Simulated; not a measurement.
Single-point calculation, with input and output: NbRu

NbRu (2 atoms in the cell), computed with DFT, r2SCAN, plane waves, PAW, no spin polarisation.

The structure derives from an entry of the Crystallography Open Database.

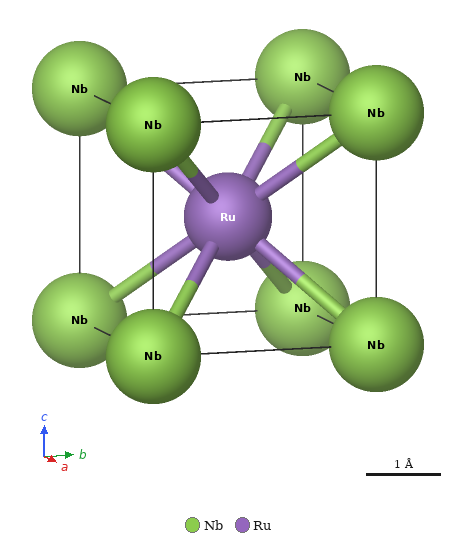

**Figure 1.** The structure as given in the input (ball-and-stick view of the cell of the calculation, seen slightly off an axis). An atom can appear more than once, as a periodic image. Near neighbours in the periodic cell (some may lie outside the picture): Nb has 8 Ru at 2.76 Å; Ru has 8 Nb at 2.76 Å.

### Input
```yaml
crystal:
  lattice:
    - [3.1839988984, 0.0, 0.0]
    - [0.0, 3.1839988984, 0.0]
    - [0.0, 0.0, 3.1839988984]
  atoms:
    - { symbol: Nb, position: [0.0, 0.0, 0.0] }
    - { symbol: Ru, position: [0.5, 0.5, 0.5] }
basis:
  ecutwfc: 500
  ecutrho_ratio: 4
  xc_grid: 4
kpoints:
  mp_grid: { grid: [10, 10, 10] }
hamiltonian:
  xc: r2scan
scf:
  occupations: { method: tetrahedron_uncorrected }
output:
  forces: true
  stress: true
```

Hardware: 4 threads of Arm Neoverse V1, 24 GiB of memory available, shared host.

Run as:
```bash
dft run input.yaml --threads 4 --pin off --max-ram 9216MiB --backend cpu --events-out ev --progress --plain --runs-dir out
```

### What the program printed
```
Engine: dft, aarch64-unknown-linux-gnu
Pseudopotentials: kind: paw
Pseudopotential: Nb, paw, valence charge 13, recommended cutoff 500 eV (meta_gga), Nb.paw
Pseudopotential: Ru, paw, valence charge 16, recommended cutoff 500 eV (meta_gga), Ru.paw
Functional definition: r2SCAN
  parameter k0 = 0.174
  parameter k1 = 0.065
  parameter a1 = 4.9479
  exchange = r2scan_x(k0 = k0, k1 = k1, a1 = a1)
  correlation = r2scan_c
Crystal: 2 atoms, lattice volume = 32.279 Å³
Basis set: ecut = 500 eV, 799 PW (Γ), exchange–correlation on 96×96×96 points (64 copies of the dense FFT grid, shifted against one another)
Bands: 19, of which v1, the nominal top of the filled ones, is band 15 counted from 1 (14 counted from 0)
Symmetry: 48 space group operations
Space group: Pm-3m (ITA 221), of the structure as read, at distance tolerance 3.2e-5 Å
k-points: 56 of 1000
Non-local potential: Nb, projectors of the file, l = 0: 3, l = 1: 2, l = 2: 2, l = 3: 1
Non-local potential: Ru, projectors of the file, l = 0: 3, l = 1: 2, l = 2: 2, l = 3: 1
PAW form: soft (Blöchl's): semilocal exchange-correlation on the pseudo side does not see the compensation charge
PAW frozen core: Nb, regenerated for the run's functional (the file was generated under x = pbe(κ = 0.804, μ = 0.2195149727645171), c = pbe(β = 0.06672455060314922))
PAW frozen core: Ru, regenerated for the run's functional (the file was generated under x = pbe(κ = 0.804, μ = 0.2195149727645171), c = pbe(β = 0.06672455060314922))
PAW one-centre angular grid: Nb, 590 points (default); XC on 160 Gauss nodes
PAW one-centre angular grid: Ru, 590 points (default); XC on 160 Gauss nodes
Initial density: superposition of atomic densities (neutral atoms: chi_scale 0, normalization atom), corrected by the library's trained network
Initial wavefunctions: pseudopotential atomic-orbital guess
Functional: x = r2scan, c = r2scan; τ floored in thin density (d = 2e-4 eV/Å³)
SCF iter   1: F=—  HF=-10454.682947 eV  |F-HF|=—  |Δ(HF+E_count)|=         —  Δρ=1.66e-2  dr2=1.57e-1  dr2_τ=2.92e-2  ethr=1.77e-3  ⟨swp⟩=5.5  Hψ=4586  notcnv=0
preconditioner: auto → none  [metal: no gap  n_scr=6 (ndim 8)  ℏωp=23.6 eV  f_vac=0.000  sad-step TF]
SCF iter   2: F=—  HF=-10454.676962 eV  |F-HF|=—  |Δ(HF+E_count)|=   5.98e-3  Δρ=1.52e-2  dr2=8.49e-2  dr2_τ=2.13e-2  ethr=5.41e-4  ⟨swp⟩=2.0  Hψ=1699  notcnv=0  defer=1
SCF iter   3: F=—  HF=-10454.671410 eV  |F-HF|=—  |Δ(HF+E_count)|=   5.55e-3  Δρ=5.07e-3  dr2=7.65e-3  dr2_τ=6.03e-4  ethr=2.93e-4  ⟨swp⟩=2.3  Hψ=1488  notcnv=0  defer=1
SCF iter   4: F=—  HF=-10454.671467 eV  |F-HF|=—  |Δ(HF+E_count)|=   5.70e-5  Δρ=1.96e-3  dr2=3.10e-4  dr2_τ=3.60e-5  ethr=2.64e-5  ⟨swp⟩=2.0  Hψ=1259  notcnv=0  defer=1
SCF iter   5: F=—  HF=-10454.671723 eV  |F-HF|=—  |Δ(HF+E_count)|=   2.56e-4  Δρ=3.00e-4  dr2=7.34e-6  dr2_τ=6.36e-7  ethr=1.07e-6  ⟨swp⟩=2.7  Hψ=2014  notcnv=0  defer=1
SCF iter   6: F=—  HF=-10454.671732 eV  |F-HF|=—  |Δ(HF+E_count)|=   9.71e-6  Δρ=3.17e-5  dr2=2.17e-7  dr2_τ=4.66e-8  ethr=2.53e-8  ⟨swp⟩=2.1  Hψ=1988  notcnv=0  defer=1
SCF iter   7: F=-10454.671732 eV  HF=-10454.671732 eV  |F-HF|=4.64e-9  |Δ(HF+E_count)|=   6.56e-8  Δρ=6.65e-6  dr2=1.07e-8  dr2_τ=7.16e-10  ethr=3.45e-10  ⟨swp⟩=4.0  Hψ=3795  notcnv=0
SCF 1 converged in 7 iterations: F = -10454.671732 eV  dr2 = 1.07e-8
  greatest PAW one-centre occupation: 1.000 electrons in one spin orbital (limit 2), on the Nb atom at site 0 (counted from 0), in its partial waves of l = 0
```

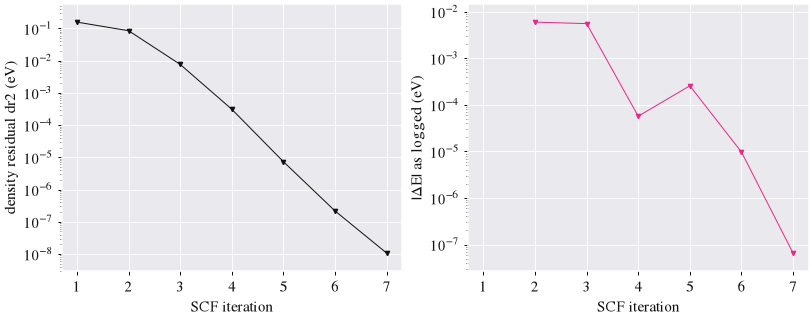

**Figure 2.** Convergence of the self-consistent field: density residual dr2 and size of the energy change against the SCF iteration. The residual falls at every step.

```
SCF converged after 7 iterations
Free energy (F): -10454.671732 eV
Harris-Foulkes:  -10454.671732 eV  (|F-HF|=4.64e-9)
Internal energy: -10454.671349 eV  (E = F + TS)
E sigma→0 (E₀):  -10454.671732 eV
Entropy (-TS):   -0.000384 eV (-0.192 meV/atom)
Fermi energy:    20.570498 eV
--- Per-component energies (eV) ---
  E_band       = -179.589759
  E_kinetic    = 906.843838
  E_local      = -2095.562407  (includes V_loc(G=0)·N_el)
  E_nonlocal   = 461.321660
  E_hartree    = 676.918356
  E_xc         = -353.608362
  E_vxc        = -503.099284  (∫ρ·V_xc dr)
  E_paw        = -6568.981938  (= ΣΔE_a)
  E_vpaw       = -336.558901  (= ΣTr[D̂ρ^β])
  E_aug_tail   = 0.000091  (compensation charges beyond the density's cutoff)
  E_vtau       = 33.630155  (kinetic-family band-sum trace: ∫τ·v_τ [+ j·A + Jᵃ·Aᵃ] dr)
  E_ewald      = -3481.099200
  E_core_change = -0.503386  (= ΣΔE_core)
  E_smearing   = -0.000384  (= −TS)
  E_closure    = -0.000000  (closes the sum)
  Σ components = -10454.671732   (vs F -10454.671732, Δ=0.00e0)
--- Forces (eV/Å), atoms counted from 1 ---
  atom   1  Nb    -0.00000000     0.00000000    -0.00000000
  atom   2  Ru     0.00000000     0.00000000     0.00000000
  max |Σ_I F_I| component: 3.96e-29 eV/Å
--- Stress (GPa, compression-positive) ---
       -5.336795       0.000000       0.000000
        0.000000      -5.336795       0.000000
        0.000000       0.000000      -5.336795
  P = ⅓ Tr σ = -5.3368 GPa (-53.368 kbar)
--- Band table (eV; the first three rows and the last of 56) ---
  k-point 0: bands = ["-54.8127", "-37.0014", "-23.9994", "-23.9994", "-23.9994", "-12.1352", "-12.1352", "-12.1352", "12.5327", "14.5972", "14.5972", "18.0802", "18.0802", "18.0802", "21.4247", "21.4247", "23.9865", "23.9865", "23.9865"]
  k-point 1: bands = ["-54.8119", "-36.9989", "-24.0085", "-23.9979", "-23.9979", "-12.1757", "-12.1346", "-12.1346", "12.7534", "14.7087", "14.7718", "18.0617", "18.0617", "18.1515", "21.1783", "21.5132", "23.4296", "23.4296", "23.8450"]
  k-point 2: bands = ["-54.8100", "-36.9924", "-24.0320", "-23.9939", "-23.9939", "-12.2806", "-12.1330", "-12.1330", "13.3797", "15.0372", "15.2397", "18.0286", "18.0286", "18.3536", "20.5131", "21.7375", "22.3421", "22.3421", "23.4639"]
  k-point 55: bands = ["-54.7901", "-36.9061", "-24.0842", "-24.0842", "-24.0842", "-12.4651", "-12.4651", "-12.4651", "16.7967", "16.7967", "16.7967", "17.4978", "17.4978", "17.4978", "20.3810", "20.3810", "24.0236", "24.0236", "27.9602"]
```

### Results in brief

```tsv
quantity	value
outcome	converged
space group (tolerance 0.01 Å)	Pm-3m (221)
electrons treated	29
free energy	−10454.6717 eV
Fermi energy	20.570 eV
pressure	−5.34 GPa
largest force (length of the vector)	under 0.001 eV/Å
wall time	1.5 s (CPU time 5.2 s)
peak memory	0.4 GiB
```

### Notes

Settings chosen away from the usual ones: scf.occupations.width = null, scf.occupations.method = "tetrahedron_uncorrected", basis.xc_grid = 4. The cell is under a tension of 5.3 GPa at this level, so it is not at its equilibrium volume.
